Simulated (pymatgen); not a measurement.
# X-ray and neutron powder patterns of P

P (space group Cmce, No. 64), a = 3.316 Å, b = 10.484 Å and c = 4.379 Å. The two patterns below are simulations from the same structure, for Mo Kα radiation (0.7107 Å) and neutrons of 1.225 Å (without magnetic scattering). The axis d doesn’t depend on the wavelength, so lines of the same planes stand at the same place.

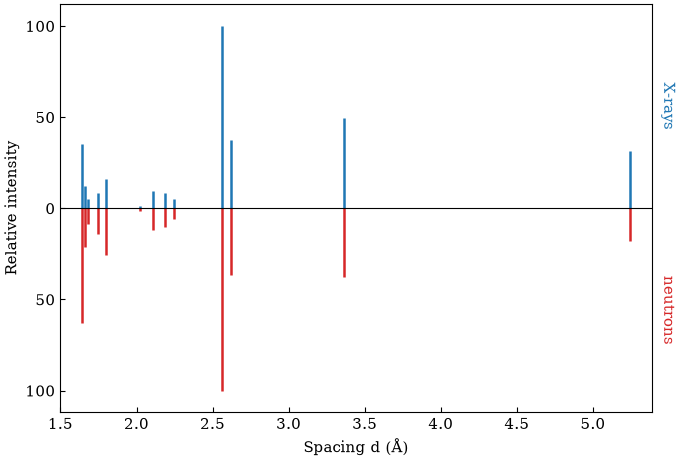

(111), at d = 2.564 Å, is the strongest line with both in the range shown. (151) goes from 35 % with X-rays to 63 % with neutrons. The X-ray pattern was computed with a B factor of 1.2 Å², the neutron pattern with a B factor of 0.5 Å². Both patterns are scaled to their strongest line in the range shown; lines under about 1 % are missing.

Run times and hardware (pymatgen, P), all on 1 thread of Arm Neoverse N1, shared host:

| run | wall time |
| --- | --- |
| X-ray powder pattern | 2.7 s |
| neutron powder pattern | 2.4 s |
